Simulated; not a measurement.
# ScGeSe: one candidate of a structure search, part 3 of 3

The task: take a trial cell of ScGeSe to zero force and stress.

DFT PBE, scalar-relativistic, plane waves, PAW.

### 4 Spin check on a coarse mesh

input.yaml

```yaml
crystal:
  lattice:
    - [3.5769396944, 0.0, 0.0]
    - [-1.7884698472, 3.0977206432, 0.0]
    - [0.0, 0.0, 6.0607409037]
  atoms:
    - { symbol: Sc, position: [0.0, 0.0, 0.0260110355], spin: 1.0 }
    - { symbol: Ge, position: [0.6666666667, 0.3333333333, 0.6798009696] }
    - { symbol: Se, position: [0.3333333333, 0.6666666667, 0.294187995] }
basis:
  ecutwfc: 420
kpoints:
  mp_grid: { grid: [6, 6, 4] }
hamiltonian:
  xc: pbe
scf:
  occupations: { method: gaussian, width: 0.1 }
  lower_state_search: "off"
output:
  forces: true
  stress: true
  eigenvalues: true
  populations: true
magnetization:
  spin_polarized: true
```

Command:

```sh
$ dft run input.yaml --threads 1 --pin off --max-ram 2560MiB --backend cpu --events-out ev --progress --plain --runs-dir out
```

The log of the run, shortened:

```text
[...]
SCF converged after 21 iterations
Magnetization: 0.0001 μB (20.5001 up, 20.4999 down)
Absolute magnetization: 0.0001 μB (∫|ρ↑−ρ↓|, with the PAW one-centre terms)
Spin contamination: 0.0000 ħ² per cell (⟨S²⟩ above its minimum at these occupations)
Per-site moments (μB) at R_I (Å): [(2.9256019816278534e-5, 1.0840668435943537), (3.8043080341377555e-5, 1.2144361060942597), (7.74482507261779e-6, 1.0840668435943537)]
[...]
       -0.056620       0.000000      -0.000000
        0.000000      -0.056620      -0.000000
       -0.000000       0.000000      -0.042889
  P = ⅓ Tr σ = -0.0520 GPa (-0.520 kbar)
--- Band table (eV; the first three rows and the last of 48) ---
[... band rows left out ...]
[...]
--- Löwdin populations: 3 sites ---
  site symbol       q [e]    m [muB]
     0     Sc     10.3821     0.0001
     1     Ge     14.2039     0.0001
     2     Se     16.2775     0.0000
  spilling = 0.003330 (of n_electrons = 41.000000)
```

Wall time 17 s (1 thread of Intel Xeon Platinum 8259CL at 2.50GHz (Skylake/Cascade Lake), shared host); peak memory 0.43 GiB.

By site:

```tsv
atom	Löwdin electrons
Sc1	10.38
Ge2	14.20
Se3	16.28
```

The same cell is solved with trial moments on Sc. The largest site moment that stays is 0.00 μB and the cell's total 0.00 μB. The workflow keeps spin only above 0.25 μB on a site, so the next run goes without spin.

### 5 Final relaxation

The end of the coarse run is made exact in the group found at a tolerance of 0.06 Å and reduced to its primitive cell.

input.yaml

```yaml
crystal:
  lattice:
    - [3.5769396944, 0.0, 0.0]
    - [-1.7884698472, 3.0977206432, 0.0]
    - [0.0, 0.0, 6.0607409037]
  atoms:
    - { symbol: Sc, position: [0.0, 0.0, 0.0260110355] }
    - { symbol: Ge, position: [0.6666666667, 0.3333333333, 0.6798009696] }
    - { symbol: Se, position: [0.3333333333, 0.6666666667, 0.294187995] }
basis:
  ecutwfc: 420
kpoints:
  mp_grid: { grid: [12, 12, 8] }
hamiltonian:
  xc: pbe
scf:
  occupations: { method: gaussian, width: 0.1 }
output:
  forces: true
  stress: true
  eigenvalues: true
  write_density: true
  write_potential: true
  elf: true
  volumetric_format: npy
relax:
  adjacent_minimum: "off"
  f_tol: 0.01
  max_steps: 80
  cell: { stress_tol: 0.05 }
```

Command:

```sh
$ dft run input.yaml --threads 1 --pin off --max-ram 2560MiB --backend cpu --events-out ev --progress --plain --runs-dir out
```

The log of the run, shortened:

```text
Warning: RAYON_NUM_THREADS=1 ignored (pool sized by the plan → 1); use --threads N
[...]
[... 5 set-up lines as earlier in the session ...]
[...]
Crystal: 3 atoms, lattice volume = 67.155 Å³
[...]
  cell:  # Å, volume = 66.8946 Å³
    - [3.5688750010054107, 0.0, -4.3103797963322607e-19]
    - [-1.7844375005027053, 3.0907364138018996, 2.1551898981661147e-19]
    - [-7.303476539686758e-19, 0.0, 6.064538081987792]
  atoms:
    - { symbol: Sc, position: [-6.436571855486721e-20, 1.2434497272236902e-34, 0.02549779425355488] }
    - { symbol: Ge, position: [0.6666666666666666, 0.3333333333333333, 0.6808019509558267] }
    - { symbol: Se, position: [0.3333333333333333, 0.6666666666666666, 0.29370025489061813] }
```

Run time: 87 s. Hardware: 1 thread of Intel Xeon Platinum 8259CL at 2.50GHz (Skylake/Cascade Lake), shared host; peak memory 0.55 GiB.

The steps of the relaxation:

```csv
step,E - E(step 1) (eV/cell),largest force component (eV/Å),pressure (GPa),volume (Å³)
1,0.0000,0.0473,-0.23,67.16
2,-0.0004,0.0212,0.07,66.79
3,-0.0005,0.0021,0.01,66.89
4,-0.0005,0.0021,0.01,66.89
```

Step 1 is the start. Step 4 repeats the geometry before it on a plane-wave basis chosen anew for that cell, so its energy need not be comparable with the rows above.

|  | before | after | change |
| --- | --- | --- | --- |
| a (Å) | 3.577 | 3.569 | -0.2 % |
| b (Å) | 3.577 | 3.569 | -0.2 % |
| c (Å) | 6.061 | 6.065 | +0.1 % |
| volume (Å³/atom) | 22.39 | 22.30 | -0.4 % |
| shortest distance (Å) | 2.628 | 2.625 | -0.1 % |
| space group (0.01 Å) | P3m1 | P3m1 | same |

The run keeps the 6 symmetry operations of the start, so it could not have lowered the symmetry.

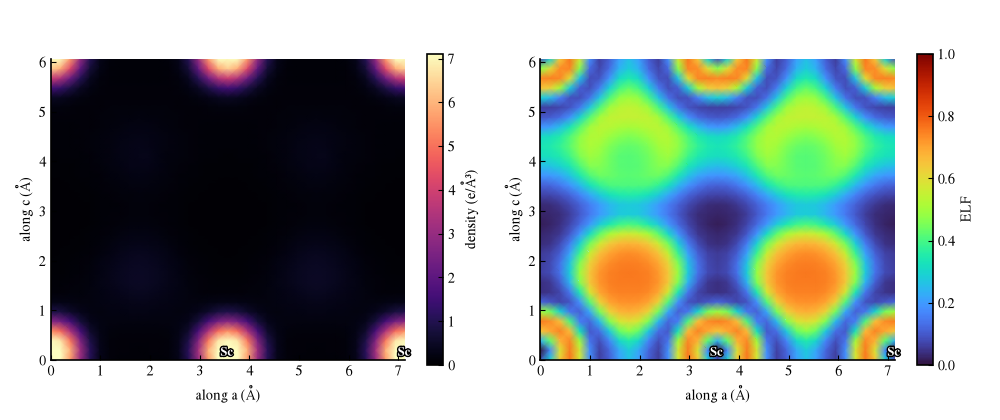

Density (left) and ELF (right) in a lattice plane of the grid's cell (edges 3.57 and 6.06 Å, at 0.000 of the third edge), which holds Sc. Only atoms in the plane are labelled. Both are smooth fields of the valence electrons: close to the nuclei they are not physical.

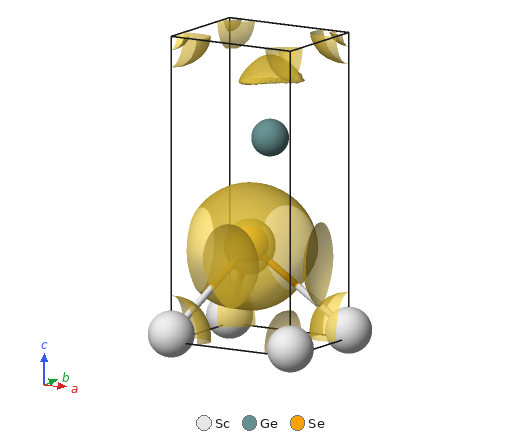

Surface of ELF = 0.61, drawn in one cell.

The highest ELF values outside the cores: 0.82 on the Se–Sc line, 0.9 Å from Se; 0.67 beside Ge, off the lines to its neighbours, 1.3 Å from Ge.

### 6 Relaxing again on a mesh for the new cell

input.yaml

```yaml
crystal:
  lattice:
    - [3.568875001, 0.0, 0.0]
    - [-1.7844375005, 3.0907364138, 0.0]
    - [0.0, 0.0, 6.064538082]
  atoms:
    - { symbol: Sc, position: [0.0, 0.0, 0.0254977943] }
    - { symbol: Ge, position: [0.6666666667, 0.3333333333, 0.680801951] }
    - { symbol: Se, position: [0.3333333333, 0.6666666667, 0.2937002549] }
basis:
  ecutwfc: 420
kpoints:
  mp_grid: { grid: [18, 18, 8] }
hamiltonian:
  xc: pbe
scf:
  occupations: { method: gaussian, width: 0.1 }
output:
  forces: true
  stress: true
  eigenvalues: true
  write_density: true
  write_potential: true
  elf: true
  volumetric_format: npy
relax:
  adjacent_minimum: "off"
  f_tol: 0.01
  max_steps: 80
  cell: { stress_tol: 0.05 }
```

Command:

```sh
$ dft run input.yaml --threads 1 --pin off --max-ram 2560MiB --backend cpu --events-out ev --progress --plain --runs-dir out
```

The log of the run, shortened:

```text
Warning: RAYON_NUM_THREADS=1 ignored (pool sized by the plan → 1); use --threads N
[...]
[... 5 set-up lines as earlier in the session ...]
[...]
Crystal: 3 atoms, lattice volume = 66.895 Å³
[...]
  cell:  # Å, volume = 66.9133 Å³
    - [3.570608443281809, 6.41502510445847e-20, -1.2091433176143717e-19]
    - [-1.7853042216409045, 3.092237618849255, 6.04571658807265e-20]
    - [-2.0546798905005624e-19, 1.572885571830509e-32, 6.060348752685363]
  atoms:
    - { symbol: Sc, position: [-9.141877836392107e-20, -9.13923697652466e-34, 0.025172148128837318] }
    - { symbol: Ge, position: [0.6666666666666665, 0.3333333333333333, 0.6812748164135486] }
    - { symbol: Se, position: [0.3333333333333333, 0.6666666666666666, 0.29355303565761404] }
```

Wall time 2.5 min (1 thread of Intel Xeon Platinum 8259CL at 2.50GHz (Skylake/Cascade Lake), shared host); peak memory 0.71 GiB.

Relaxation path:

```
step  energy from step 1 (eV/cell)  largest force component (eV/Å)  pressure (GPa)  volume (Å³)
   1                        0.0000                          0.0162            0.00        66.89
   2                        0.0000                          0.0062           -0.01        66.91
   3                        0.0000                          0.0062           -0.01        66.91
```

Step 1 is the start. Step 3 repeats the geometry before it on a plane-wave basis chosen anew for that cell, so its energy need not be comparable with the rows above.

|  | before | after | change |
| --- | --- | --- | --- |
| a (Å) | 3.569 | 3.571 | 0.0 % |
| b (Å) | 3.569 | 3.571 | 0.0 % |
| c (Å) | 6.065 | 6.060 | -0.1 % |
| volume (Å³/atom) | 22.30 | 22.30 | 0.0 % |
| shortest distance (Å) | 2.625 | 2.626 | 0.0 % |
| space group (0.01 Å) | P3m1 | P3m1 | same |

The run keeps the 6 symmetry operations of the start, so it could not have lowered the symmetry.

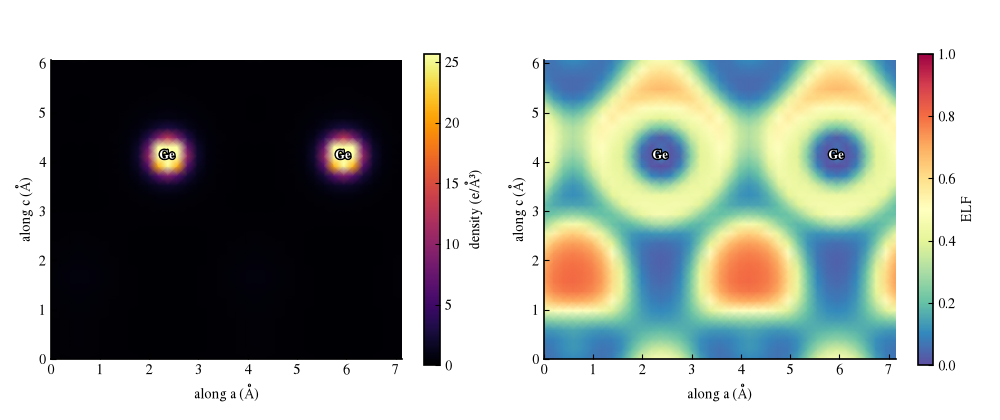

Density (left) and ELF (right) in a lattice plane of the grid's cell (edges 3.57 and 6.06 Å, at 0.333 of the third edge), which holds Ge. Only atoms in the plane are labelled; the density scale stops at 25.65 e/Å³. Both are smooth fields of the valence electrons: close to the nuclei they are not physical.

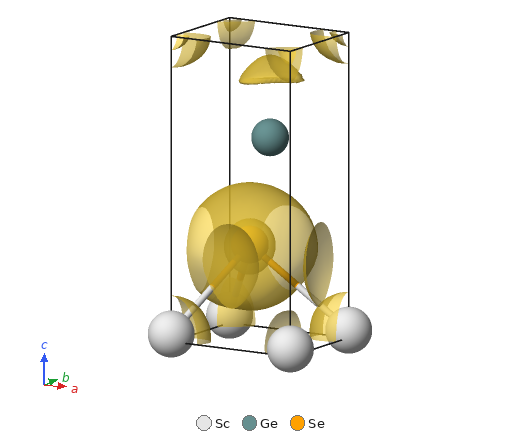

Surface of ELF = 0.61, drawn in one cell.

Maxima of ELF outside the ion cores: 0.82 on the Se–Sc line, 0.9 Å from Se; 0.67 beside Ge, off the lines to its neighbours, 1.3 Å from Ge.

### 7 What came out

This closing draws on all 3 parts. Changes of volume or cell count from the first structure of part 1.

| quantity | value |
| --- | --- |
| symmetry at the end (tolerance 0.05 Å) | space group P3m1 (No. 156) |
| conventional cell | a = 3.571 Å, b = 3.571 Å, c = 6.060 Å, α = 90.00°, β = 90.00°, γ = 120.00° |
| volume | 22.30 Å³/atom |
| energy over the elements | -0.53 eV/atom |
| gap on the mesh | none (metal) |

In words: The space group P3m1 (No. 156) is kept, and the volume per atom grows by 6.5 % from the first guess. It lies below the elements, which doesn't yet make it stable: competing phases were not computed in this session. No finished test with a distortion of lower symmetry is shown, so the end may be a saddle point. A spin-polarised run here lost its starting moments, which speaks against magnetism, though one start doesn't rule it out. Other magnetic orders were not searched.
